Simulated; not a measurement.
**The substitutional impurity Li_Zn in ZnO (P6_3mc) at charge −1**

One charge state (−1) of a substitutional impurity in ZnO (P6_3mc), run in a cell of 72 host atoms with 1 Zn taken out and 1 Li put in.

Main program and level: unnamed code; plane-wave PAW DFT, PBE; relaxation and single points of a defect supercell at fixed charge in a uniform background.

## (1) Set-up

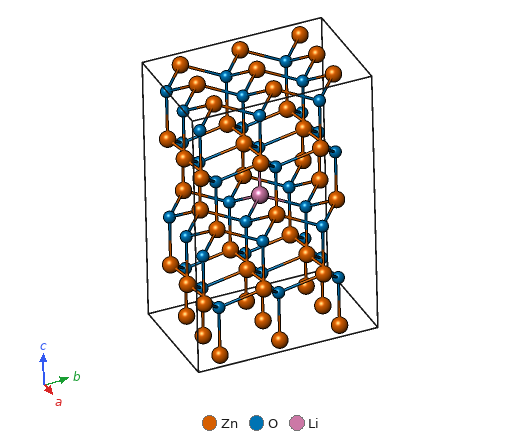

The starting structure, seen slightly off an axis (zinc orange, oxygen blue, lithium pink). Some periodic images of atoms are drawn too.

The cell holds 72 atoms: 35 Zn, 36 O and 1 Li. Its edges and angles: a = 9.840 Å, b = 9.840 Å, c = 10.588 Å, α = 90.0°, β = 90.0°, γ = 120.0°. It derives from ZnO (space group P6_3mc). Nearest the centre at fractional (0.444, 0.556, 0.001): Li34 at 0.00 Å, O16 at 2.00 Å, O48 at 2.00 Å, O40 at 2.00 Å, O35 at 2.01 Å, Zn13 at 3.25 Å, Zn45 at 3.25 Å, Zn9 at 3.25 Å. The cell carries charge −1.

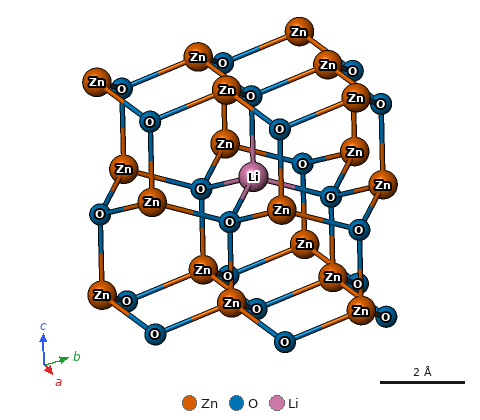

The atoms within 5 Å of the centre.

Structure file:

```xyz
72
Lattice="9.8399 0.0000 0.0000 -4.9199 8.5216 0.0000 0.0000 0.0000 10.5879" Properties=species:S:1:pos:R:3 pbc="T T T"
Zn    1.6400    0.9468    2.6547
Zn    0.0000    1.8937    0.0077
O     0.0000    1.8937    2.0146
O     1.6400    0.9468    4.6616
Zn    1.6400    0.9468    7.9487
Zn    0.0000    1.8937    5.3017
O     0.0000    1.8937    7.3085
O     1.6400    0.9468    9.9555
Zn    0.0000    3.7874    2.6547
Zn   -1.6400    4.7342    0.0077
O    -1.6400    4.7342    2.0146
O     0.0000    3.7874    4.6616
Zn    0.0000    3.7874    7.9487
Zn   -1.6400    4.7342    5.3017
O    -1.6400    4.7342    7.3085
O     0.0000    3.7874    9.9555
Zn   -1.6400    6.6279    2.6547
Zn   -3.2800    7.5747    0.0077
O    -3.2800    7.5747    2.0146
O    -1.6400    6.6279    4.6616
Zn   -1.6400    6.6279    7.9487
Zn   -3.2800    7.5747    5.3017
O    -3.2800    7.5747    7.3085
O    -1.6400    6.6279    9.9555
Zn    4.9199    0.9468    2.6547
Zn    3.2800    1.8937    0.0077
O     3.2800    1.8937    2.0146
O     4.9199    0.9468    4.6616
Zn    4.9199    0.9468    7.9487
Zn    3.2800    1.8937    5.3017
O     3.2800    1.8937    7.3085
O     4.9199    0.9468    9.9555
Zn    3.2800    3.7874    2.6547
Li    1.6400    4.7342    0.0077
O     1.6400    4.7342    2.0146
O     3.2800    3.7874    4.6616
Zn    3.2800    3.7874    7.9487
Zn    1.6400    4.7342    5.3017
O     1.6400    4.7342    7.3085
O     3.2800    3.7874    9.9555
Zn    1.6400    6.6279    2.6547
Zn    0.0000    7.5747    0.0077
O     0.0000    7.5747    2.0146
O     1.6400    6.6279    4.6616
Zn    1.6400    6.6279    7.9487
Zn    0.0000    7.5747    5.3017
O     0.0000    7.5747    7.3085
O     1.6400    6.6279    9.9555
Zn    8.1999    0.9468    2.6547
Zn    6.5599    1.8937    0.0077
O     6.5599    1.8937    2.0146
O     8.1999    0.9468    4.6616
Zn    8.1999    0.9468    7.9487
Zn    6.5599    1.8937    5.3017
O     6.5599    1.8937    7.3085
O     8.1999    0.9468    9.9555
Zn    6.5599    3.7874    2.6547
Zn    4.9199    4.7342    0.0077
O     4.9199    4.7342    2.0146
O     6.5599    3.7874    4.6616
Zn    6.5599    3.7874    7.9487
Zn    4.9199    4.7342    5.3017
O     4.9199    4.7342    7.3085
O     6.5599    3.7874    9.9555
Zn    4.9199    6.6279    2.6547
Zn    3.2800    7.5747    0.0077
O     3.2800    7.5747    2.0146
O     4.9199    6.6279    4.6616
Zn    4.9199    6.6279    7.9487
Zn    3.2800    7.5747    5.3017
O     3.2800    7.5747    7.3085
O     4.9199    6.6279    9.9555
```

Screening for the image-charge correction: ε∞ = (5.21, 5.21, 5.27), ε0 = (10.46, 10.46, 11.47), from a response run on this crystal (DFPT, PBE) at that run's own cell.

The cell's shortest repeat is 9.8 Å.

## (2) Geometry, PBE

Each atom starts 0.03 Å or so off its site in a random direction: a symmetric start keeps its symmetry, and would miss off-centre moves and Jahn–Teller distortions. Forces are taken at the zone centre alone. The cell holds 1 electron more than the neutral one, with a uniform background that keeps it neutral on the whole.

qm1.relax_smeared/input.yaml

```yaml
crystal:
  lattice:
    - [3.27996292, 0.0, 0.0]
    - [-1.63998146, 2.84053121, 0.0]
    - [0.0, 0.0, 5.29396839]
  atoms:
    - { symbol: Zn, position: [0.66666667, 0.33333333, 0.50145862] }
    - { symbol: Zn, position: [0.33333333, 0.66666667, 0.00145862] }
    - { symbol: O, position: [0.33333333, 0.66666667, 0.38054138] }
    - { symbol: O, position: [0.66666667, 0.33333333, 0.88054138] }
  supercell: [3, 3, 2]
  defects: [{ substitution: { at: 33, symbol: Li } }]
total_charge: -1
basis:
  ecutwfc: 420
  xc_grid: 2
hamiltonian:
  xc: pbe
  pseudopotentials: { kind: paw, paw: { folder: soft_1 } }
kpoints:
  mp_grid: { grid: [1, 1, 1] }
scf:
  occupations: { method: fermi_dirac, width: 0.01 }
  max_iter: 60
output:
  forces: true
  charged_corrections:
    epsilon: [5.21, 5.21, 5.27]
    static_epsilon: [10.46, 10.46, 11.47]
relax:
  f_tol: 0.008
  max_steps: 80
  random_displacement: { amplitude: 0.03, seed: 5 }
checkpoint:
  write: "../qm1.relax_smeared.run"
  compress: false
  write_wavefunctions: true
  write_every: 100000
```

The run is started by

```bash
> dft run input.yaml --threads 4 --pin off --max-ram 7536MiB --backend cpu --events-out ev --progress --plain --runs-dir out
```

Numbers of over 12 decimals in the logs are rounded to 6 here.

Output:

```text
[... repeated set-up lines and file paths are left out, and long positions are rounded to six places ...]
Engine: dft, aarch64-unknown-linux-gnu
Pseudopotentials: kind: paw
Pseudopotential: Zn, paw, valence charge 12, recommended cutoff 420 eV (normal), soft_1/Zn.paw
Pseudopotential: O, paw, valence charge 6, recommended cutoff 420 eV (normal), soft_1/O.paw
Pseudopotential: Li, paw, valence charge 3, recommended cutoff 420 eV (normal), soft_1/Li.paw
Functional definition: PBE
  parameter kappa = 0.804
  parameter beta = 0.066725
  exchange = pbe_x(kappa = kappa, mu = beta*pi^2/3)
  correlation = pbe_c(beta = beta)
Crystal: 72 atoms, lattice volume = 887.815 Å³
Basis set: ecut = 420 eV, 17399 PW (Γ), exchange–correlation on 144×144×144 points (8 copies of the dense FFT grid, shifted against one another)
Bands: 392, of which v1, the nominal top of the filled ones, is band 320 counted from 1 (319 counted from 0)
Symmetry: 1 space group operations
k-points: 1
Non-local potential: Zn, projectors of the file, l = 0: 2, l = 1: 2, l = 2: 3, l = 3: 1
Non-local potential: O, projectors of the file, l = 0: 2, l = 1: 2, l = 2: 1
Non-local potential: Li, projectors of the file, l = 0: 3, l = 1: 2, l = 2: 1
PAW form: soft (Blöchl's): semilocal exchange-correlation on the pseudo side does not see the compensation charge
PAW one-centre angular grid: Zn, 590 points (default); XC on 64 Gauss nodes
PAW one-centre angular grid: O, 110 points (default); XC on 64 Gauss nodes
PAW one-centre angular grid: Li, 110 points (default); XC on 96 Gauss nodes
Initial density: superposition of atomic densities (chi_scale 0.1, normalization cell, long waves kept (reshape's long-wave potential 0.24 eV rms))
Initial wavefunctions: pseudopotential atomic-orbital guess
Functional: x = pbe(κ = 0.804, μ = 0.219515), c = pbe(β = 0.066725)
SCF iter   1: F=—  HF=-136817.656607 eV  |F-HF|=—  |Δ(HF+E_count)|=         —  Δρ=1.03e-1  dr2=5.04e1  ethr=3.10e-3  ⟨swp⟩=5.0  Hψ=1556  notcnv=0  defer=48
preconditioner: auto → Resta (q_TF=auto, 2.583 Å⁻¹)  ε∞=6.5  [insulator: Δε(μ)=1.108 eV  Ē_g=13.479 eV  σ=0.010 eV  W_gap=1.00  n_scr=242 (ndim 8)  ℏωp=31.5 eV  f_vac=0.001  D(μ)=0.00/eV (n_scr^D=0)  ε∞_Penn≈6.5]
SCF iter   2: F=—  HF=-136804.455538 eV  |F-HF|=—  |Δ(HF+E_count)|=    1.32e1  Δρ=2.32e-2  dr2=4.31e0  ethr=3.10e-3  ⟨swp⟩=2.0  Hψ=743  notcnv=0  defer=63
SCF iter   3: F=—  HF=-136802.846238 eV  |F-HF|=—  |Δ(HF+E_count)|=    1.61e0  Δρ=1.74e-2  dr2=2.63e0  ethr=6.74e-4  ⟨swp⟩=2.0  Hψ=743  notcnv=0  defer=63
SCF iter   4: F=—  HF=-136802.718177 eV  |F-HF|=—  |Δ(HF+E_count)|=   1.28e-1  Δρ=7.26e-3  dr2=3.50e-1  ethr=4.11e-4  ⟨swp⟩=2.0  Hψ=621  notcnv=0  defer=63
SCF iter   5: F=—  HF=-136802.837475 eV  |F-HF|=—  |Δ(HF+E_count)|=   1.19e-1  Δρ=1.83e-3  dr2=4.29e-2  ethr=5.46e-5  ⟨swp⟩=2.0  Hψ=727  notcnv=0  defer=63
SCF iter   6: F=—  HF=-136802.842229 eV  |F-HF|=—  |Δ(HF+E_count)|=   4.75e-3  Δρ=9.06e-4  dr2=5.39e-3  ethr=6.70e-6  ⟨swp⟩=2.0  Hψ=658  notcnv=0  defer=63
SCF iter   7: F=—  HF=-136802.846149 eV  |F-HF|=—  |Δ(HF+E_count)|=   3.92e-3  Δρ=7.41e-4  dr2=2.77e-3  ethr=8.42e-7  ⟨swp⟩=2.0  Hψ=658  notcnv=0  defer=63
SCF iter   8: F=—  HF=-136802.844991 eV  |F-HF|=—  |Δ(HF+E_count)|=   1.16e-3  Δρ=1.86e-4  dr2=2.26e-4  ethr=4.32e-7  ⟨swp⟩=2.0  Hψ=612  notcnv=0  defer=63
SCF iter   9: F=—  HF=-136802.846120 eV  |F-HF|=—  |Δ(HF+E_count)|=   1.13e-3  Δρ=3.89e-5  dr2=1.74e-5  ethr=3.53e-8  ⟨swp⟩=2.0  Hψ=649  notcnv=0  defer=63
SCF iter  10: F=-136802.846123 eV  HF=-136802.846123 eV  |F-HF|=2.88e-7  |Δ(HF+E_count)|=   2.85e-6  Δρ=1.15e-5  dr2=1.47e-6  ethr=2.50e-10  ⟨swp⟩=3.0  Hψ=1347  notcnv=0
SCF 1 converged in 10 iterations: F = -136802.846123 eV  dr2 = 1.47e-6
  greatest PAW one-centre occupation: 1.000 electrons in one spin orbital (limit 2), on the Li atom at site 33 (counted from 0), in its partial waves of l = 0
relax step   1: F+E_penalty+E_count = -136802.84612276 eV  Δ(F+E_penalty+E_count) = +0.000e0 eV  max|allowed force component| = 9.049e-1 eV/Å  Δτ_max = 0.0000 Å  (10 SCF iters, dr2 threshold 1.60e-6 eV, accepted)
[... the SCF cycles and remarks between the steps are left out from here to the last step ...]
relax step   2: F+E_penalty+E_count = -136803.19866213 eV  Δ(F+E_penalty+E_count) = -3.525e-1 eV  max|allowed force component| = 5.225e-1 eV/Å  Δτ_max = 0.0334 Å  (6 SCF iters, dr2 threshold 5.12e-5 eV, accepted)
relax step   3: F+E_penalty+E_count = -136803.39967569 eV  Δ(F+E_penalty+E_count) = -2.010e-1 eV  max|allowed force component| = 5.452e-2 eV/Å  Δτ_max = 0.0450 Å  (7 SCF iters, dr2 threshold 1.71e-5 eV, accepted)
relax step   4: F+E_penalty+E_count = -136803.40160944 eV  Δ(F+E_penalty+E_count) = -1.934e-3 eV  max|allowed force component| = 4.885e-2 eV/Å  Δτ_max = 0.0162 Å  (7 SCF iters, dr2 threshold 1.86e-7 eV, accepted)
relax step   5: F+E_penalty+E_count = -136803.40250653 eV  Δ(F+E_penalty+E_count) = -8.971e-4 eV  max|allowed force component| = 7.074e-3 eV/Å  Δτ_max = 0.0141 Å  (7 SCF iters, dr2 threshold 1.49e-7 eV, accepted)
iter 1 solved again at ethr=2.01e-11 eV; its pass at ethr=3.10e-3 eV (dr2=1.29e-7 eV) is discarded
SCF iter   1: F=—  HF=-136803.401580 eV  |F-HF|=—  |Δ(HF+E_count)|=         —  Δρ=6.40e-6  dr2=1.38e-7  ethr=2.01e-11  ⟨swp⟩=2.0  Hψ=1406  notcnv=0  defer=63
SCF iter   2: F=—  HF=-136803.402507 eV  |F-HF|=—  |Δ(HF+E_count)|=   9.27e-4  Δρ=2.83e-6  dr2=4.09e-8  ethr=1.00e-11  ⟨swp⟩=2.0  Hψ=1646  notcnv=0
SCF iter   3: F=-136803.402507 eV  HF=-136803.402507 eV  |F-HF|=7.25e-9  |Δ(HF+E_count)|=   2.94e-9  Δρ=1.64e-6  dr2=1.64e-8  ethr=6.40e-12  ⟨swp⟩=2.0  Hψ=1254  notcnv=0
SCF 6 converged in 3 iterations: F = -136803.402507 eV  dr2 = 1.64e-8
relax step   6: F+E_penalty+E_count = -136803.40250654 eV  Δ(F+E_penalty+E_count) = -1.327e-8 eV  max|allowed force component| = 7.080e-3 eV/Å  Δτ_max = 0.0000 Å  (3 SCF iters, accepted)
NSCF: frozen V_eff on 1 k-points
the band table was solved once a step of the walk had ended and its energy, with any forces and stress, was formed, with the checks that follow a solve (1364 applications of the Hamiltonian). They found nothing against the state; [...]
SCF converged after 3 iterations
Free energy (F): -136803.402507 eV
Harris-Foulkes:  -136803.402507 eV  (|F-HF|=7.25e-9)
Internal energy: -136803.402507 eV  (E = F + TS)
E sigma→0 (E₀):  -136803.402507 eV
Fermi energy:    6.954693 eV
--- Per-component energies (eV) ---
  E_band       = 709.238545
  E_kinetic    = 11192.568640
  E_local      = -79847.353833  (includes V_loc(G=0)·N_el)
  E_nonlocal   = 30770.994448
  E_hartree    = 30036.470219
  E_xc         = -5299.798817
  E_vxc        = -5045.113953  (∫ρ·V_xc dr)
  E_paw        = -72402.660882  (= ΣΔE_a)
  E_vpaw       = -16434.808577  (= ΣTr[D̂ρ^β])
  E_aug_tail   = 0.018229  (compensation charges beyond the density's cutoff)
  E_ewald      = -51253.640510
  E_smearing   = -0.000000  (= −TS)
  E_closure    = -0.000000  (closes the sum)
  E_deformation_potential = -13.450634  (in the stress; not in F)
  Σ components = -136803.402507   (vs F -136803.402507, Δ=0.00e0)
--- Forces (eV/Å), atoms counted from 1 ---
  atom   1  Zn    -0.00022533    -0.00079472     0.00089416
  atom   2  Zn    -0.00022918     0.00007022     0.00018120
  [... 6 atoms left out ...]
  atom   9  Zn     0.00059856     0.00034406    -0.00096030
  [... 3 atoms left out ...]
  atom  13  Zn    -0.00135405    -0.00110829     0.00101099
  [... 2 atoms left out ...]
  atom  16  O     -0.00087721    -0.00008652    -0.00441609
  [... 17 atoms left out ...]
  atom  34  Li     0.00013955     0.00001154    -0.00276548
  atom  35  O     -0.00008615    -0.00042422     0.00707218
  [... 1 atom left out ...]
  atom  37  Zn     0.00160051    -0.00060521     0.00158430
  [... 2 atoms left out ...]
  atom  40  O      0.00081025    -0.00043412    -0.00422712
  atom  41  Zn    -0.00017501    -0.00128677    -0.00070594
  [... 3 atoms left out ...]
  atom  45  Zn    -0.00007987     0.00127931     0.00097236
  [... 2 atoms left out ...]
  atom  48  O      0.00023339     0.00082467    -0.00473251
  [... 24 atoms left out ...]
  max |Σ_I F_I| component: 5.77e-4 eV/Å
--- Charged-cell corrections in eV (Makov–Payne, q = -1.000 e, ε = [10.460, 10.460, 11.470]) ---
  F (periodic)     = -136803.402507  (uncorrected; the corrections below are reported, never added to it)
  E_corr1          = +0.197995  (monopole, q²α_M/2ε̄L, of the cell on which ε is isotropic)
  F Makov-Payne    = -136803.204512  (F + E_corr1; no measured alignment; for a localised charge, not one spread in a band: unchecked)
  no potential alignment in this run, which stands beside a crystal: run the host's input off dft write-host-input, and read the two finished runs by dft place-levels (neither reads a slab, a wire or a sheet, whose cell leaves a vacuum)
--- Band table (eV) ---
  k-point 0: bands = ["-36.0381", "-11.2551", "-10.9341", "-10.9008", [... 384 left out ...] "15.3431", "15.3432", "15.4811", "15.4812"]
--- Relaxed structure (6 steps of the walk, 6 accepted, 0 SCFs on fresh bases) ---
  F+E_penalty+E_count = -136803.40250654 eV   max|allowed force component| = 7.080e-3 eV/Å
  atoms:
    - { symbol: Zn, position: [0.222540, 0.111731, 0.249917] }
    - { symbol: Zn, position: [0.114062, 0.226794, -0.000465] }
    [... 6 atoms left out ...]
    - { symbol: Zn, position: [0.226608, 0.446556, 0.247017] }
    [... 3 atoms left out ...]
    - { symbol: Zn, position: [0.224380, 0.445453, 0.755311] }
    [... 2 atoms left out ...]
    - { symbol: O, position: [0.222067, 0.444286, 0.940324] }
    [... 17 atoms left out ...]
    - { symbol: Li, position: [0.444406, 0.555464, 5.5144819307045796e-6] }
    - { symbol: O, position: [0.444421, 0.555483, 0.189702] }
    [... 1 atom left out ...]
    - { symbol: Zn, position: [0.554418, 0.445456, 0.755291] }
    [... 2 atoms left out ...]
    - { symbol: O, position: [0.555572, 0.444295, 0.940308] }
    - { symbol: Zn, position: [0.553329, 0.773293, 0.247030] }
    [... 3 atoms left out ...]
    - { symbol: Zn, position: [0.554425, 0.775495, 0.755324] }
    [... 2 atoms left out ...]
    - { symbol: O, position: [0.555574, 0.777802, 0.940337] }
    [... 24 atoms left out ...]
```

It took 44 s on 4 threads of Arm Neoverse V2, shared host; peak memory 1.4 GiB.

Relaxation path:

```
step  energy less that of the first step (eV)  largest force component (eV/Å)
   1                                   0.0000                          0.9049
   2                                  -0.3525                          0.5225
   3                                  -0.5536                          0.0545
   4                                  -0.5555                          0.0488
   5                                  -0.5564                          0.0071
   6                                  -0.5564                          0.0071
```

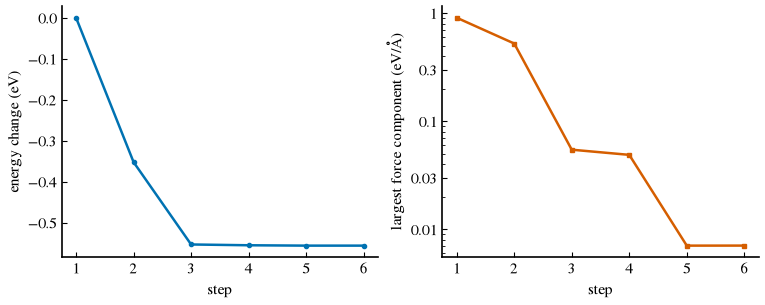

Energy and largest force along the relaxation.

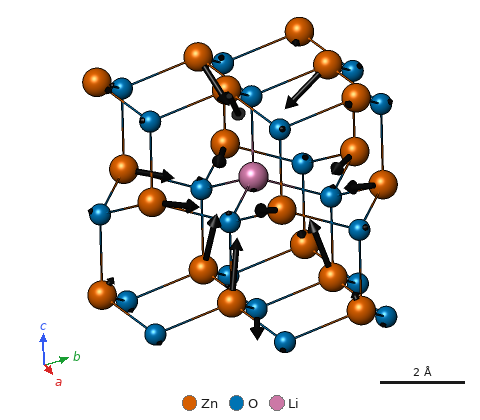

Displacements in the relaxation from the typed sites near the centre, exaggerated, the mean shift taken out; the longest in the cell stands for 0.06 Å.

The atoms that moved most (Å, from the sites as typed, ahead of the random displacement, the mean shift of all atoms taken out):

| atom | dx | dy | dz | length |
| --- | --- | --- | --- | --- |
| Zn45 | 0.000 | -0.019 | 0.052 | 0.056 |
| Zn13 | 0.016 | 0.009 | 0.052 | 0.056 |
| Zn37 | -0.016 | 0.009 | 0.052 | 0.055 |
| Zn9 | 0.033 | 0.019 | -0.036 | 0.052 |
| Zn33 | -0.033 | 0.019 | -0.035 | 0.052 |
| Zn41 | 0.000 | -0.037 | -0.035 | 0.052 |
| Zn58 | -0.038 | -0.014 | -0.009 | 0.041 |
| Zn26 | -0.006 | 0.040 | -0.009 | 0.041 |

The largest force component ends at 0.0071 eV/Å, within the tolerance of 0.008 eV/Å. The energy fell by 0.56 eV, counted from the randomly displaced start.

Neighbours of Li34 at the end:

```csv
atom,distance (Å)
O48,1.997
O16,1.997
O40,1.997
O35,2.008
Zn45,3.198
Zn13,3.198
Zn37,3.198
Zn9,3.207
Zn33,3.207
Zn41,3.207
Zn10,3.242
Zn26,3.242
Zn58,3.242
Zn42,3.242
Zn66,3.242
Zn2,3.242
```

(Continued in part 2 of 2.)

[Logs are printed without paths, hosts, clocks, repeated set-up lines and the standing remarks that a program may print on its own settings, such as how far it seeks lower states.]

[Hosts, paths, dates, database ids (printed as entryN), source tags and the programs' standing remarks are cut or masked in the printed files.]

[A defect's name tells the site on which it was built; relaxed atoms can leave that site.]

[For some hosts the program warned that the k-mesh of the response run may be too coarse for force constants and the static dielectric constant; such warnings are not shown here.]
